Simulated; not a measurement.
**Quasiparticle gap of MoS2 (2H monolayer)**

How far does one-shot GW move the PBE gap of MoS2 (2H monolayer)?

Method: PBE, then G0W0 on it, plane waves, PAW.

**Experimental background.**

- Gap 2.161 ± 0.003 eV: free-particle direct gap at K; magneto-absorption of Rydberg excitons; 4 K; monolayer (exfoliated monolayer encapsulated in hBN, sample 1) (“Revealing exciton masses and dielectric properties of monolayer semiconductors with high magnetic fields”, 2019, pmc:6744484).

- Gap 1.93 eV: optical gap: neutral exciton X0 PL emission, lower end of the reported range 1.93-1.95 eV across samples; photoluminescence; 4 K; monolayer (exfoliated monolayers encapsulated in hBN on SiO2/Si; range covers flux-grown and commercial crystals) on hBN (“Single crystals of the layered dichalcogenides MoS2 and WS2 grown by liquid phase transport”, 2019, arxiv:1906.06769).

- Gap 1.7 eV: STS gap over single and lateral double sulfur vacancies; scanning tunnelling spectroscopy; 4.3 K; monolayer on graphite (“Probing the Relationship between Defects and Enhanced Mobility in MoS2 Monolayers Grown by Mo Foil”, 2024, arxiv:2405.17373).

- Gap 2 eV: quasiparticle gap from STS, about 4 nm away from grain boundary; scanning tunnelling spectroscopy; 300 K; monolayer on HOPG (“Evolution of Metastable Defects and Its Effect on the Electronic Properties of MoS2 Films”, 2018, pmc:5928116).

- Gap 1.85 eV: direct optical (excitonic) gap at K from absorption onset; UV-vis absorption; monolayer (CVD-grown monolayer) (“All‐Inorganic Perovskite Quantum Dot‐Monolayer MoS2 Mixed‐Dimensional van der Waals Heterostructure for Ultrasensitive Photodetector”, 2018, pmc:6299711).

This is a selection; 32 further reports are not listed.

## (1) Set-up

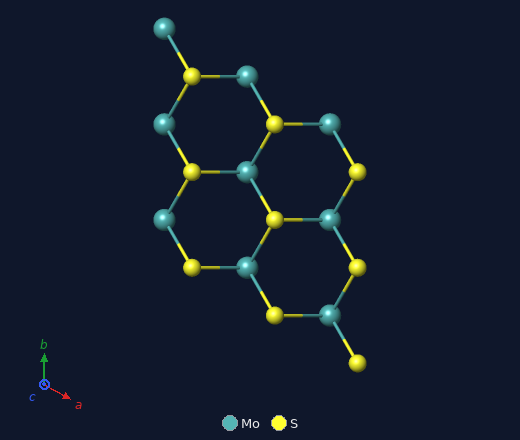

The cell as given, from above (molybdenum teal, sulfur yellow). 3×3×1 cells are drawn.

The cell holds 3 atoms: 1 Mo and 2 S. Cell: a = 3.468 Å, b = 3.468 Å, c = 34.000 Å, α = 90.0°, β = 90.0°, γ = 120.0°. Vacuum lies along c.

The start is a generated structure, not a measured one. The default PAW set here is soft_2. Its files were made with PBE. The Coulomb interaction is cut off across the vacuum.

## (2) Relaxing the structure

The structure is relaxed first.

This step: DFT, PBE, plane waves, PAW.

The input, input.yaml:

```yaml
crystal:
  lattice:
    - [3.46818458, 0.0, 0.0]
    - [-1.73409229, 3.0035359513, 0.0]
    - [0.0, 0.0, 34.0]
  atoms:
    - { symbol: Mo, position: [0.3333333333, 0.6666666667, 0.5] }
    - { symbol: S, position: [0.6666666667, 0.3333333333, 0.5497979259] }
    - { symbol: S, position: [0.6666666667, 0.3333333333, 0.4502020741] }
  periodic: [true, true, false]
kpoints:
  mp_grid: { grid: [9, 9, 1] }
hamiltonian:
  xc: pbe
scf:
  occupations: { method: fermi_dirac, width: 0.02 }
relax:
  f_tol: 0.01
  max_steps: 100
  cell: {}
```

On the command line:

```sh
$ dft run input.yaml --threads 3 --pin off --max-ram 64512MiB --backend cuda --events-out ev --progress --plain --runs-dir out --devices 1 --max-vram 24GiB  # rebuilt from the run's record
```

Numbers of over 12 decimals in the logs are rounded to 6 here.

The log of the run:

```text
GPUs: using 1 of 1 available (devices: 1).
Engine: dft, x86_64-unknown-linux-gnu
Pseudopotentials: kind: paw
Pseudopotential: Mo, paw, valence charge 14, recommended cutoff 420 eV (normal), Mo.paw
Pseudopotential: S, paw, valence charge 6, recommended cutoff 420 eV (normal), S.paw
Functional definition: PBE
  parameter kappa = 0.804
  parameter beta = 0.066725
  exchange = pbe_x(kappa = kappa, mu = beta*pi^2/3)
  correlation = pbe_c(beta = beta)
device memory: the entry about to start is reckoned to put 1.5 GiB on a device that reports 72.9 GiB free (of which the cap on the GPU budget leaves the run 24.0 GiB)
GPU FFT provider: cuFFT
GPU libraries: cuBLAS 13.8.2, cuFFT 12.4.0, cuSOLVER 12.3.4
Crystal: 3 atoms, lattice volume = 354.172 Å³
Basis set: ecut = 420 eV, 6923 PW (Γ), exchange–correlation on 48×48×480 points (8 copies of the dense FFT grid, shifted against one another)
Bands: 17, of which v1, the nominal top of the filled ones, is band 13 counted from 1 (12 counted from 0)
Symmetry: 12 space group operations
Space group: P-6m2 (ITA 187), of the structure as read, at distance tolerance 7.1e-5 Å
k-points: 12 of 81 (time reversal used)
Non-local potential: Mo, projectors of the file, l = 0: 3, l = 1: 2, l = 2: 2, l = 3: 1
Non-local potential: S, projectors of the file, l = 0: 2, l = 1: 2, l = 2: 2
PAW form: soft (Blöchl's): semilocal exchange-correlation on the pseudo side does not see the compensation charge
PAW one-centre angular grid: Mo, 590 points (default); XC on 64 Gauss nodes
PAW one-centre angular grid: S, 110 points (default); XC on 64 Gauss nodes
Initial density: superposition of atomic densities (neutral atoms: chi_scale 0, normalization atom), corrected by the library's trained network
Initial wavefunctions: pseudopotential atomic-orbital guess
GPU buffer pool allocated for 138240 grid points (all kernels)
GPU transforms: local potential and band sums: pruned to the plane-wave sphere, on 24×24×225
Functional: x = pbe(κ = 0.804, μ = 0.219515), c = pbe(β = 0.066725)
SCF iter   1: F=—  HF=-6761.574062 eV  |F-HF|=—  |Δ(HF+E_count)|=         —  Δρ=1.96e-3  dr2=6.12e-3  ethr=1.77e-3  ⟨swp⟩=13.2  Hψ=1799  notcnv=0
preconditioner: auto → Resta (q_TF=auto, 1.765 Å⁻¹)  ε∞=2.6  [insulator: Δε(μ)=1.081 eV  Ē_g=6.554 eV  σ=0.020 eV  W_gap=1.00  n_scr=18 (ndim 8)  ℏωp=8.4 eV  f_vac=0.786  D(μ)=0.00/eV (n_scr^D=0)  ε∞_Penn≈2.6  vacuum switching on, ρ_ref=3.1e-3 e/Å³]
SCF iter   2: F=—  HF=-6761.580393 eV  |F-HF|=—  |Δ(HF+E_count)|=   6.33e-3  Δρ=1.10e-3  dr2=2.02e-3  ethr=2.35e-5  ⟨swp⟩=3.5  Hψ=667  notcnv=0
SCF iter   3: F=—  HF=-6761.582721 eV  |F-HF|=—  |Δ(HF+E_count)|=   2.33e-3  Δρ=8.06e-4  dr2=4.95e-3  ethr=7.75e-6  ⟨swp⟩=3.2  Hψ=461  notcnv=0  recentre
SCF iter   4: F=—  HF=-6761.582538 eV  |F-HF|=—  |Δ(HF+E_count)|=   1.82e-4  Δρ=1.70e-4  dr2=1.37e-4  ethr=7.75e-6  ⟨swp⟩=2.3  Hψ=337  notcnv=0
SCF iter   5: F=—  HF=-6761.582566 eV  |F-HF|=—  |Δ(HF+E_count)|=   2.72e-5  Δρ=2.92e-5  dr2=2.20e-6  ethr=5.27e-7  ⟨swp⟩=2.8  Hψ=374  notcnv=0
SCF iter   6: F=—  HF=-6761.582635 eV  |F-HF|=—  |Δ(HF+E_count)|=   6.95e-5  Δρ=9.47e-6  dr2=7.33e-7  ethr=8.48e-9  ⟨swp⟩=3.2  Hψ=448  notcnv=0
SCF iter   7: F=-6761.582635 eV  HF=-6761.582635 eV  |F-HF|=5.92e-9  |Δ(HF+E_count)|=   2.56e-7  Δρ=2.44e-6  dr2=4.55e-8  ethr=3.85e-10  ⟨swp⟩=5.2  Hψ=1160  notcnv=0
SCF 1 converged in 7 iterations: F = -6761.582635 eV  dr2 = 4.55e-8
  greatest PAW one-centre occupation: 0.998 electrons in one spin orbital (limit 2), on the Mo atom at site 0 (counted from 0), in its partial waves of l = 0
relax step   1: F+E_penalty+E_count = -6761.58263543 eV  Δ(F+E_penalty+E_count) = +0.000e0 eV  max|allowed force component| = 2.728e0 eV/Å  Δτ_max = 0.0000 Å  P = -13.260 N/m  Ω = 354.172 Å³  fix = [c, alpha, beta]  reactions: c -0.000 N/m  (7 SCF iters, dr2 threshold 1.00e-7 eV, accepted)
[...]
relax step   2: F+E_penalty+E_count = -6762.38063698 eV  Δ(F+E_penalty+E_count) = -7.980e-1 eV  max|allowed force component| = 1.517e-1 eV/Å  Δτ_max = 0.1902 Å  P = -9.400 N/m  Ω = 344.811 Å³  energy of the carried Pulay correction = +1.190e-4 eV  fix = [c, alpha, beta]  reactions: c -0.000 N/m  (7 SCF iters, dr2 threshold 3.00e-7 eV, accepted)
[...]
relax step   3: F+E_penalty+E_count = -6762.76430876 eV  Δ(F+E_penalty+E_count) = -3.837e-1 eV  max|allowed force component| = 4.284e-1 eV/Å  Δτ_max = 0.0145 Å  P = -2.599 N/m  Ω = 312.057 Å³  energy of the carried Pulay correction = +5.616e-4 eV  fix = [c, alpha, beta]  reactions: c -0.000 N/m  (7 SCF iters, dr2 threshold 3.00e-7 eV, accepted)
[...]
relax step   4: F+E_penalty+E_count = -6762.81231093 eV  Δ(F+E_penalty+E_count) = -4.800e-2 eV  max|allowed force component| = 1.286e-1 eV/Å  Δτ_max = 0.0590 Å  P = +0.816 N/m  Ω = 294.846 Å³  energy of the carried Pulay correction = +8.122e-4 eV  fix = [c, alpha, beta]  reactions: c +0.000 N/m  (7 SCF iters, dr2 threshold 3.00e-7 eV, accepted)
[...]
relax step   5: F+E_penalty+E_count = -6762.81681560 eV  Δ(F+E_penalty+E_count) = -4.505e-3 eV  max|allowed force component| = 6.706e-3 eV/Å  Δτ_max = 0.0137 Å  P = -0.065 N/m  Ω = 298.816 Å³  energy of the carried Pulay correction = +7.532e-4 eV  fix = [c, alpha, beta]  reactions: c -0.000 N/m  (5 SCF iters, dr2 threshold 3.00e-7 eV, accepted)
[...]
relax step   6: F+E_penalty+E_count = -6762.81682969 eV  Δ(F+E_penalty+E_count) = -1.409e-5 eV  max|allowed force component| = 2.977e-3 eV/Å  Δτ_max = 0.0002 Å  P = +0.011 N/m  Ω = 298.608 Å³  energy of the carried Pulay correction = +7.563e-4 eV  fix = [c, alpha, beta]  reactions: c +0.000 N/m  (6 SCF iters, dr2 threshold 5.98e-9 eV, accepted)
[...]
relax step   7: F+E_penalty+E_count = -6762.81594853 eV  Δ(F+E_penalty+E_count) = +8.812e-4 eV  max|allowed force component| = 3.249e-3 eV/Å  Δτ_max = 0.0000 Å  P = +0.012 N/m  Ω = 298.608 Å³  fix = [c, alpha, beta]  reactions: c +0.000 N/m  stress off target by 1.19e-2 N/m on what of the cell is left free  SCF on the basis re-selected at this cell (its energy is not comparable with the rows above)  (7 SCF iters)
basis re-selected at this cell: Δ(F+E_penalty+E_count) = +8.812e-4 eV, ΔP = +0.001 N/m vs the last step (what re-selecting the basis moved, of the pressure what is left beyond the Pulay correction that the steps carried, after the strain that the cell walked since its last selection, with what the two solves' SCF thresholds leave and, on support functions, any second-order correction that the steps lacked; it is no m [...]
SCF converged after 7 iterations
Free energy (F): -6762.815949 eV
Harris-Foulkes:  -6762.815949 eV  (|F-HF|=2.73e-11)
Internal energy: -6762.815949 eV  (E = F + TS)
E sigma→0 (E₀):  -6762.815949 eV
Fermi energy:    -5.113749 eV
--- Per-component energies (eV) ---
  E_band       = -576.067894
  E_kinetic    = 654.910372
  E_local      = -51044.041320  (includes V_loc(G=0)·N_el)
  E_nonlocal   = 199.062607
  E_hartree    = 25085.810295
  E_xc         = -378.040080
  E_vxc        = -404.350826  (∫ρ·V_xc dr)
  E_paw        = -4401.471802  (= ΣΔE_a)
  E_vpaw       = -153.269268  (= ΣTr[D̂ρ^β])
  E_aug_tail   = 0.000043  (compensation charges beyond the density's cutoff)
  E_ewald      = 23120.953937
  E_smearing   = -0.000000  (= −TS)
  E_closure    = 0.000000  (closes the sum)
  Σ components = -6762.815949   (vs F -6762.815949, Δ=0.00e0)
--- Forces (eV/Å), atoms counted from 1 ---
  atom   1  Mo    -0.00000000    -0.00000000     0.00000000
  atom   2  S     -0.00000000    -0.00000000     0.00324927
  atom   3  S     -0.00000000    -0.00000000    -0.00324927
  max |Σ_I F_I| component: 1.43e-16 eV/Å
--- 2D stress c σ (N/m, compression-positive) ---
        0.011881      -0.000000       0.000000
        0.000000       0.011881       0.000000
        0.000000       0.000000       0.000000
  P = ½ c Tr σ = 0.0119 N/m
--- Band table (eV; the first three rows and the last of 12) ---
  k-point 0: bands = [... 9 lower, -7.7060, -7.4455, -7.4455, -5.9406, -3.1865, -3.1865, -2.9384, -2.9384]
  k-point 1: bands = [... 9 lower, -8.3626, -7.7202, -7.0320, -6.0437, -3.3731, -3.3713, -3.1335, -2.8855]
  k-point 2: bands = [... 9 lower, -8.2803, -7.8741, -7.1564, -6.5081, -3.7691, -3.5094, -3.1918, -2.3059]
  k-point 11: bands = [... 9 lower, -9.4830, -8.8027, -8.0815, -5.9600, -4.2847, -2.8794, -2.4125, -1.0962]
--- Relaxed structure (6 steps of the walk, 6 accepted, 1 SCFs on fresh bases) ---
  F+E_penalty+E_count = -6762.81594853 eV   max|allowed force component| = 3.249e-3 eV/Å   (the final SCF, on the basis selected at the relaxed cell)
  cell:  # Å, volume = 298.6085 Å³
    - [3.184537, 0, 0.0]
    - [-1.592268, 2.757890, 0.0]
    - [0.0, 0.0, 34.0]
  atoms:
    - { symbol: Mo, position: [0.333333, 0.666667, 0.500000] }
    - { symbol: S, position: [0.666667, 0.333333, 0.545958] }
    - { symbol: S, position: [0.666667, 0.333333, 0.454042] }
```

Run time: 17 s. Hardware: 1 × NVIDIA H100 80GB HBM3 (shared by 3 runs) with 3 threads of AMD EPYC 7R13 (Zen 3), shared host; peak memory 1 GiB; 13 s of CPU time.

Step by step:

```
step  energy less that of the first step (eV)  largest force component (eV/Å)  volume (Å³)
   1                                   0.0000                          2.7276       354.17
   2                                  -0.7980                          0.1517       344.81
   3                                  -1.1817                          0.4284       312.06
   4                                  -1.2297                          0.1286       294.85
   5                                  -1.2342                          0.0067       298.82
   6                                  -1.2342                          0.0030       298.61
  7*                                  -1.2333                          0.0032       298.61
```

Relaxation steps marked * repeat the geometry before them on a plane-wave basis chosen anew for their cell, so energy and pressure can jump there.

Forces are held to the 12 operations that the run works with; a distortion that breaks them can't arise in this run.

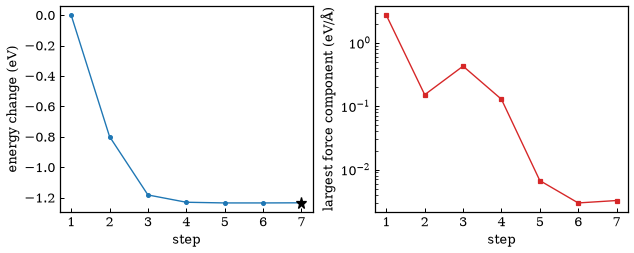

Energy and largest force along the relaxation. Stars mark steps on a basis chosen anew.

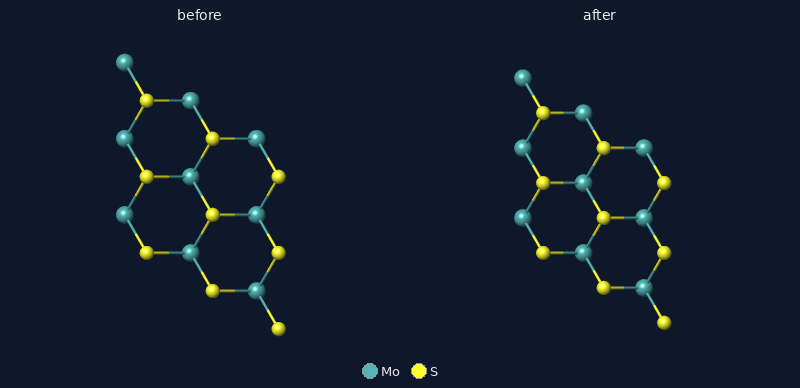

The structure before and after the relaxation, drawn at the same scale.

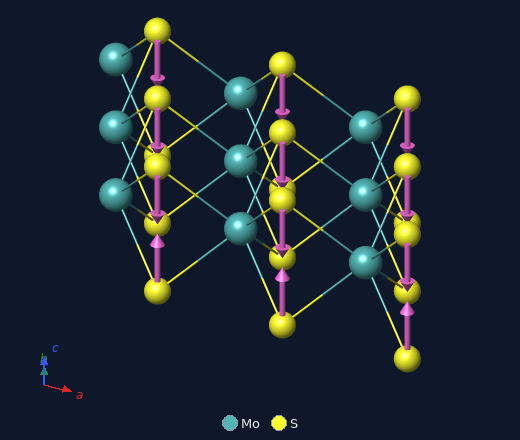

Displacements in the relaxation, exaggerated, measured against the changing cell; the longest in the cell stands for 0.13 Å. 3×3×1 cells are drawn.

```
cell as run  before  after  change
      a (Å)   3.468  3.185  -8.2 %
      b (Å)   3.468  3.185  -8.2 %
```

The atoms that moved most (Å, along periodic axes as changes of fractional coordinates times the final cell, across vacuum about the mean position):

```
atom     dx     dy      dz  length
  S2  0.000  0.000  -0.131   0.131
  S3  0.000  0.000   0.131   0.131
```

The relaxed structure:

```xyz
3
Lattice="3.1845 0.0000 0.0000 -1.5923 2.7579 0.0000 0.0000 0.0000 34.0000" Properties=species:S:1:pos:R:3
Mo    0.0000    1.8386   17.0000
S     1.5923    0.9193   18.5626
S     1.5923    0.9193   15.4374
```

The program's warnings for this run: band table not solved further.

## (3) Bands along the symmetry lines

Levels along a band path and on the mesh show where this functional puts the band edges.

The cell differs from the one that the last finished run ended in (c 34.000 → 29.500 Å).

The input, input.yaml:

```yaml
crystal:
  lattice:
    - [3.1845368756, 0.0, 0.0]
    - [-1.5922684378, 2.7578898336, 0.0]
    - [0.0, 0.0, 29.5]
  atoms:
    - { symbol: Mo, position: [0.3333333333, 0.6666666667, 0.5] }
    - { symbol: S, position: [0.6666666667, 0.3333333333, 0.5529685483] }
    - { symbol: S, position: [0.6666666667, 0.3333333333, 0.4470314517] }
  periodic: [true, true, false]
kpoints:
  mp_grid: { grid: [9, 9, 1] }
  band_path:
    path:
      - [0, 0, 0]
      - [0.5, 0, 0]
      - [0.3333333333333, 0.3333333333333, 0]
      - [0, 0, 0]
    npoints: 10
hamiltonian:
  xc: pbe
scf:
  occupations: { method: fermi_dirac, width: 0.02 }
  n_extra_bands: 5
output:
  eigenvalues: true
  forces: true
  stress: true
  write_density: true
  write_potential: true
  elf: true
  volumetric_format: npy
```

The log of the run:

```text
[...]
GPUs: using 1 of 1 available (devices: 1).
[...]
GPU FFT provider: cuFFT
GPU libraries: cuBLAS 13.8.2, cuFFT 12.4.0, cuSOLVER 12.3.4
Crystal: 3 atoms, lattice volume = 259.087 Å³
Basis set: ecut = 420 eV, 5127 PW (Γ), exchange–correlation on 48×48×400 points (8 copies of the dense FFT grid, shifted against one another)
Bands: 18, of which v1, the nominal top of the filled ones, is band 13 counted from 1 (12 counted from 0)
Symmetry: 12 space group operations
[...]
k-points: 12 of 81 (time reversal used)
[...]
GPU buffer pool allocated for 115200 grid points (all kernels)
[...]
SCF iter   1: F=—  HF=-6762.806485 eV  |F-HF|=—  |Δ(HF+E_count)|=         —  Δρ=2.45e-3  dr2=4.84e-3  ethr=1.77e-3  ⟨swp⟩=16.9  Hψ=2311  notcnv=0
[...]
SCF iter   7: F=-6762.815948 eV  HF=-6762.815948 eV  |F-HF|=2.66e-9  |Δ(HF+E_count)|=   5.76e-7  Δρ=3.51e-6  dr2=4.23e-8  ethr=3.85e-10  ⟨swp⟩=26.2  Hψ=2642  notcnv=0
SCF 1 converged in 7 iterations: F = -6762.815948 eV  dr2 = 4.23e-8
[...]
NSCF: frozen V_eff on 31 k-points, pencils in batches of 32, up to order 80
SCF converged after 7 iterations
Free energy (F): -6762.815948 eV
[...]
Internal energy: -6762.815948 eV  (E = F + TS)
E sigma→0 (E₀):  -6762.815948 eV
Fermi energy:    -5.113799 eV
[...]
--- Forces (eV/Å), atoms counted from 1 ---
  atom   1  Mo     0.00000000    -0.00000000     0.00000000
  atom   2  S     -0.00000000    -0.00000000     0.00323204
  atom   3  S     -0.00000000    -0.00000000    -0.00323204
  max |Σ_I F_I| component: 8.33e-17 eV/Å
--- 2D stress c σ (N/m, compression-positive) ---
        0.011415       0.000000       0.000000
        0.000000       0.011415       0.000000
        0.000000       0.000000       0.000000
  P = ½ c Tr σ = 0.0114 N/m
--- Band table (eV; the first three rows and the last of 12) ---
  k-point 0: bands = [... 9 lower, -7.7060, -7.4456, -7.4456, -5.9406, -3.1865, -3.1865, -2.9385, -2.9385, ... 1 higher]
  k-point 1: bands = [... 9 lower, -8.3626, -7.7203, -7.0320, -6.0438, -3.3731, -3.3713, -3.1335, -2.8855, ... 1 higher]
  k-point 2: bands = [... 9 lower, -8.2803, -7.8742, -7.1564, -6.5081, -3.7691, -3.5094, -3.1918, -2.3059, ... 1 higher]
  k-point 11: bands = [... 9 lower, -9.4830, -8.8027, -8.0815, -5.9601, -4.2848, -2.8794, -2.4125, -1.0963, ... 1 higher]
```

Run time: 10 s. Hardware: 1 × NVIDIA H100 80GB HBM3 (shared by 3 runs) with 3 threads; peak memory 1 GiB.

This step gave:

- filled bands: 13
- gap: 1.656 eV
- valence top at: Γ
- conduction bottom at: K
- least direct gap: 1.675 eV
- cell height: 29.5 Å
- thickness between outer atoms: 3.125 Å
- ionisation potential (top face): 5.941 eV
- electron affinity (top face): 4.285 eV

Over mesh and path the gap is 1.656 eV, from k = Γ to k = (0.333, 0.333, 0.000). The least direct gap found is 1.675 eV, at k = (0.333, 0.333, 0.000).

Electronic bands along the path, in eV, zero at the top of the highest nominally filled band:

```
point  band 10  band 11  band 12  band 13  band 14  band 15  band 16  band 17
    Γ    -1.77    -1.50    -1.50     0.00     2.75     2.75     3.00     3.00
    M    -3.16    -1.86    -0.98    -0.63     2.23     2.74     3.86     4.30
    K    -3.54    -2.86    -2.14    -0.02     1.66     3.06     3.53     4.84
    Γ    -1.77    -1.50    -1.50     0.00     2.75     2.75     3.00     3.00
```

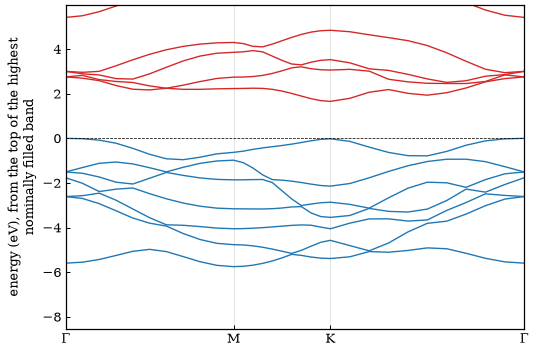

Electronic bands along the path; lines of filled and empty bands in two colours.

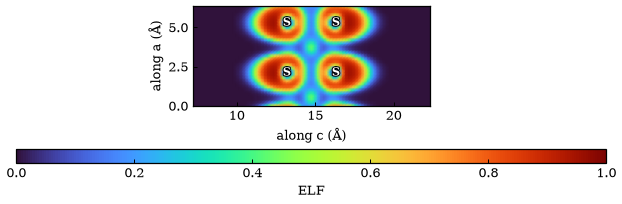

ELF in the ca plane at fractional y = 0.333, with atoms of S within 0.2 Å of it. It is the smooth field of the valence electrons, not physical close to the nuclei. The far vacuum is left out of the map.

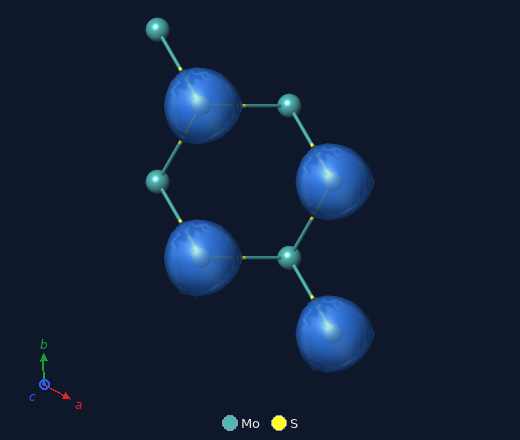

Surface of ELF = 0.85. 2×2×1 cells are drawn.

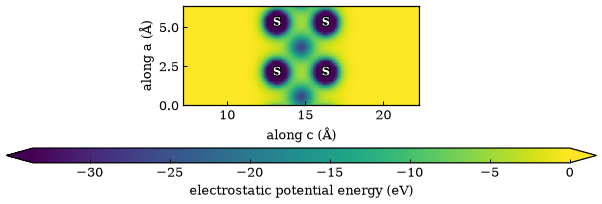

Electrostatic potential energy in the ca plane at fractional y = 0.333, with atoms of S within 0.2 Å of it. With pseudopotentials it is smooth inside the atoms' cores, unlike the true potential. The far vacuum is left out of the map.

[end of part 1 of 3]

[Paths, hosts, dates, memory and timing lines, banners, echoed tables and standing remarks are left out of the program output.]

[Logs are printed without paths, hosts, clocks, repeated set-up lines and the standing remarks that a program may print on its own settings, such as how far it seeks lower states.]

[Runs of the session that timed out or met a known fault of the program may be left out.]

[Cells called generated may have been cut or substituted from an entry of the Crystallography Open Database or the Materials Project.]

[Hosts, paths, dates, database ids (printed as entryN), source tags and the programs' standing remarks are cut or masked in the printed files.]
